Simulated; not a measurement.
# Effective band structure of Cs₂NaLaBr₆

Cs₂NaLaBr₆ (space group Fm3̄m, No. 225), a = 11.743 Å. Its primitive cell is twice as large as that of a simpler lattice with five atoms a cell, if the elements that take turns on its sites are counted as one. The map shows how much of each wave vector k of the small cell the states hold. For this picture levels are drawn 200 meV wide (full width at half height); bright means much weight. Taken from an LDA+U calculation by the program (a plane-wave cutoff of 420 eV and 4 × 4 × 4 k-points). Zero is the highest filled state on the path. Labels are those of the small cell's zone, taken as ideal.

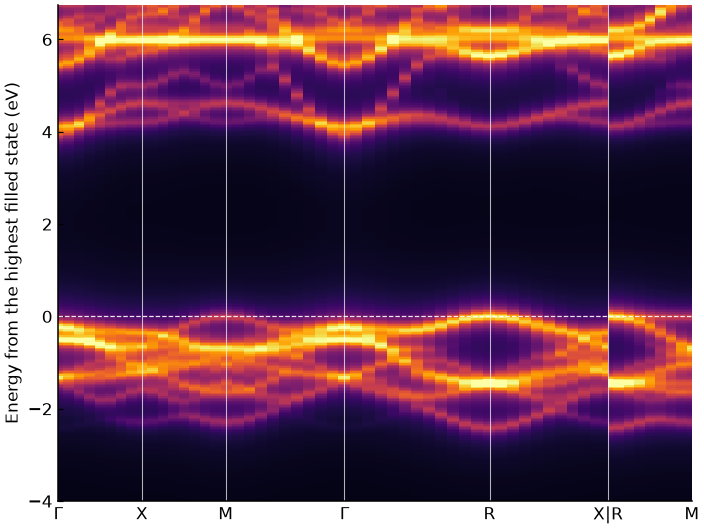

Levels that hold at least 0.8 of a state, those at one energy counted together, carry 71 % of the filled weight down to −4.0 eV, fragments under one half 11 %. So the simple lattice's filled bands show through clearly. Deeper bands aren't counted, and may be mixed less or more. The gap on this path is 3.96 eV.

Gaps from this functional are too small as a rule. Spin–orbit coupling is left out. Whether Cs₂NaLaBr₆ takes this structure at room conditions isn't tested here.

Cost of the run (SCF, states at listed k-points, bands and DOS, LDA+U, Cs2NaLaBr6, 10 atoms, k-mesh 4×4×4, cutoff 420 eV, dense mesh 6×6×6): 33 s of wall time on 4 threads of Intel Xeon Platinum 8488C (Sapphire Rapids), shared host.
